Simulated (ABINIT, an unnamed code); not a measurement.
# RbAsF6 (R-3): Bethe-Salpeter spectra with ABINIT, part 3 of 3

Wanted: excitons and ε₂ of RbAsF6 (R-3), with cost.

ABINIT 10.8.3 and the unnamed code; PBEsol and many-body steps on it, plane waves. Known limits of the many-body steps: not at the basis limit; no spin-orbit coupling; coarse k mesh; bindings not settled in the k mesh.

So far. Step 13 (Empty states on the mesh, 4×4×4 mesh, 57 bands): On this mesh the gap is 5.641 eV.

## 15. Window without empty bands

Level of this step: Bethe-Salpeter equation on PBEsol with a scissors shift, plane waves, norm-conserving pseudopotentials (ABINIT).

run.abi reads:

```
acell 3*1.0 Angstrom
rprim 
  3.717458802479 2.146275840312 2.475880428600
  -3.717458802479 2.146275840312 2.475880428600
  0.000000000000 -4.292551680625 2.475880428600
ntypat 3
znucl 37 33 9
natom 8
typat 1 2 3 3 3 3 3 3
xred 
  0.500000000000 0.500000000000 0.500000000000
  0.000000000000 0.000000000000 0.000000000000
  0.077414800000 0.712012140000 0.799611640000
  0.799611640000 0.077414800000 0.712012140000
  0.287987860000 0.200388360000 0.922585200000
  0.200388360000 0.922585200000 0.287987860000
  0.922585200000 0.287987860000 0.200388360000
  0.712012140000 0.799611640000 0.077414800000
pp_dirpath "pseudos"
pseudos "Rb.upf, As.upf, F.upf"
ecut 44
ngkpt 2 2 2
nshiftk 1
shiftk 0 0 0
kptopt 1
chksymbreak 0
istwfk *1
occopt 1
irdwfk 1
optdriver 99
bs_calctype 1
mbpt_sciss 5.025 eV
bs_loband 27
nband 37
bs_exchange_term 1
bs_coulomb_term 11
bs_coupling 0
bs_algorithm 1
bs_freq_mesh 0 14 0.1 eV
zcut 0.15 eV
ecuteps 3.6
ecutwfn 22
inclvkb 2
irdscr 1
indata_prefix "in"
outdata_prefix "out"
tmpdata_prefix "tmp"
```

On the command line:

```console
$ OMP_NUM_THREADS=1 mpirun -n 4 abinit run.abi > log
```

Numbers of over 12 decimals in the logs are rounded to 6 here.

Log:

```text
.Version 10.8.3 of ABINIT. v10.8.2 released Aug 2026.

 Symmetries : space group R-3 (#148); Bravais hR (rhombohedral)
================================================================================
 Values of the parameters that define the memory need of the present run
     intxc =       0    ionmov =       0      iscf =       7    lmnmax =       6
     lnmax =       6     mgfft =      40  mpssoang =       3    mqgrid =    3001
     natom =       8  nloc_mem =       1    nspden =       1   nspinor =       1
    nsppol =       1      nsym =       6    n1xccc =    2501    ntypat =       3
    occopt =       1   xclevel =       2
-    mband =          37        mffmem =           1         mkmem =           1
       mpw =        3976          nfft =       64000          nkpt =           4
================================================================================
  Rough estimation (10% accuracy) of disk space for files :
================================================================================

--------------------------------------------------------------------------------
------------- Echo of variables that govern the present computation ------------
--------------------------------------------------------------------------------
 -outvars: echo values of preprocessed input variables --------
            acell      1.8897261259E+00  1.8897261259E+00  1.8897261259E+00 Bohr

     bs_algorithm           1
     bs_freq_mesh      0.00000000E+00  5.14490510E-01  3.67493222E-03 Hartree
        bs_loband          27
      chksymbreak           0
             ecut      2.20000000E+01 Hartree
          ecuteps      3.60000000E+00 Hartree
          ecutwfn      2.20000000E+01 Hartree
-          fftalg         312
           irdscr           1
[...]
- 33.00000  23.00000  180301                  znucl, zion, pspdat
12 -116133 2 -1 1342                          pspcod,pspxc,lmax,lloc,mmax
     nproj     2     2     2
  pspatm : epsatm=   24.49033745
         --- l  ekb(1:nproj) -->
[...]
pspatm: atomic psp has been read  and splines computed

- F Generated using ONCVPSP code by D. R. Hamann
-  9.00000   7.00000  180301                  znucl, zion, pspdat
12 -116133 2 -1 832                           pspcod,pspxc,lmax,lloc,mmax
     nproj     2     2     1
  pspatm : epsatm=    4.89824381
         --- l  ekb(1:nproj) -->
             0    6.506434    1.065875
             1   -3.978753   -1.295852
             2   -2.394754
 pspatm: atomic psp has been read  and splines computed

   6.53892201E+03                                ecore*ucvol(ha*bohr**3)
--------------------------------------------------------------------------------

 ==== K-mesh for the wavefunctions ====
 Number of points in the irreducible wedge :     4
 Reduced coordinates and weights :

     1)     0.00000000E+00  0.00000000E+00  0.00000000E+00       0.12500
     2)     5.00000000E-01  0.00000000E+00  0.00000000E+00       0.37500
     3)     5.00000000E-01  5.00000000E-01  0.00000000E+00       0.37500
[...]
Together with  6 symmetry operations and time-reversal symmetry
 yields     8 points in the full Brillouin Zone.

 ==== Q-mesh for the screening function ====
 Number of points in the irreducible wedge :     4
 Reduced coordinates and weights :

[...]
3)     5.00000000E-01  5.00000000E-01  0.00000000E+00       0.37500
     4)     5.00000000E-01  5.00000000E-01  5.00000000E-01       0.12500

 Together with  6 symmetry operations and time-reversal symmetry
 yields     8 points in the full Brillouin Zone.

--- !ERROR
message: |
    BSp%nbnds cannot be smaller than homo
    while BSp%nbnds = 37 and Dtset%nelect =    74.00

--- !ERROR
message: |
    BSp%nbnds cannot be smaller than homo
    while BSp%nbnds = 37 and Dtset%nelect =    74.00

--- from the log ---
BSp%nbnds cannot be smaller than homo
    while BSp%nbnds = 37 and Dtset%nelect =    74.00
```

The run stopped with an error.

The program's words: BSp%nbnds cannot be smaller than homo while BSp%nbnds = 37 and Dtset%nelect =    74.00

The fault put into this input: window without empty bands.

## 16. The runs together

```tsv
run	mesh	transitions	broadening (eV)	direct gap (eV)	lowest state (eV)	binding (eV)	mesh cell's term (eV)	tallest peak (eV)	height
excitons	2×2×2	272	0.15	10.585	7.149	3.436	2.103	12.40	2.24
triplet (no exchange term)	2×2×2	224	0.15	10.585	7.041	3.544	2.103	-	-
beyond Tamm-Dancoff	2×2×2	224	0.15	10.585	7.150	3.435	2.103	8.40	2.40
RPA with local fields (no direct term)	2×2×2	272	0.15	10.585	-	-	-	-	-
model screening	2×2×2	272	0.15	10.585	-	-	2.018	13.50	2.26
denser, shifted k mesh (4×4×4)	4×4×4	2176	0.15	10.666	-	-	1.009	12.70	2.75
denser, shifted k mesh (4×4×4)	4×4×4	2176	0.15	10.666	-	-	1.009	12.70	2.75
```

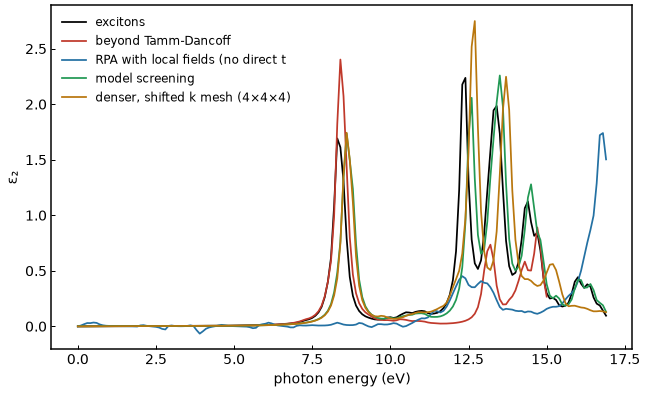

The spectra of the runs.

## 17. Outcome

| Item | Value |
| --- | --- |
| excitons | lowest state 7.149 eV (not settled in the k mesh) |
| triplet (no exchange term) | lowest state 7.041 eV (not settled in the k mesh) |
| beyond Tamm-Dancoff | lowest state 7.150 eV (not settled in the k mesh) |
| RPA with local fields (no direct term) | - |
| model screening | tallest peak 13.5 eV |
| denser, shifted k mesh (4×4×4) | tallest peak 12.7 eV |
| denser, shifted k mesh (4×4×4) | tallest peak 12.7 eV |

**Reading.** On the 2×2×2 mesh the lowest exciton lies at 7.149 eV, 3.436 eV below the direct gap; one cell of the mesh carries a screened Coulomb term of 2.10 eV by a cubic estimate, rough for this lattice, so this binding is not shown settled. That state is dark or weak; the first strong one lies at 7.999 eV. Bindings below are those of the lowest state. Triplet (no exchange term), against «excitons (2×2×2)»: the lowest state moves by −0.108 eV (keys changed: bs_loband, bs_exchange_term and bs_freq_mesh). Triplets are dark. Beyond Tamm-Dancoff, against «excitons (2×2×2)»: the lowest state stays within 0.01 eV (keys changed: bs_loband, bs_coupling and bs_freq_mesh). RPA with local fields (no direct term), against «excitons (2×2×2)»: the curve's highest value lies at the end of the range, so no peak is compared. Model screening, against «excitons (2×2×2)»: the tallest peak goes from 12.40 eV to 13.50 eV (keys changed: bs_coulomb_term, bs_algorithm, irdscr, mdf_epsinf, irdden, bs_haydock_niter and bs_haydock_tol). Denser, shifted k mesh (4×4×4), against «model screening (2×2×2)»: the tallest peak goes from 13.50 eV to 12.70 eV (keys changed: ngkpt, shiftk, kptopt and ecuteps). Denser, shifted k mesh (4×4×4), against «denser, shifted k mesh (4×4×4)»: the tallest peak stays. For «beyond Tamm-Dancoff» the program prints the energy to 0.01 eV alone, so further digits and smaller shifts mean nothing. A rigid shift treats all transitions alike. In the G0W0 table the openings from the upper filled bands to the empty bands at the same k run from +4.55 to +5.08 eV (median +4.81), where the shift is +5.03 eV, so peaks stand off by such differences. Lines within a few meV of each other can be one level split by numerical noise, or distinct levels. Screening is static and electronic alone, and only transitions inside the band window count. The 2×2×2 mesh is coarse for this cell, which bears on the long-range parts of exchange and screening. The many-body steps are scalar-relativistic: spin-orbit coupling is not in them.

[Paths, hosts, dates, memory and timing lines, banners, echoed tables and standing remarks are left out of the program output.]

[Logs are printed without paths, hosts, clocks, repeated set-up lines and the standing remarks that a program may print on its own settings, such as how far it seeks lower states.]

[Runs of the session that timed out or met a known fault of the program may be left out.]

[Hosts, paths, dates, database ids (printed as entryN), source tags and the programs' standing remarks are cut or masked in the printed files.]

[G0W0 gaps are taken among the corrected bands and points alone; a level outside them can change the order at an edge.]

[Where the unnamed code stands beside ABINIT at settings called matched, ABINIT's density can come from a denser mesh and the files from another edition; pairs whose starting gaps differed by over 0.03 eV were left out, so agreement reads better than it is.]
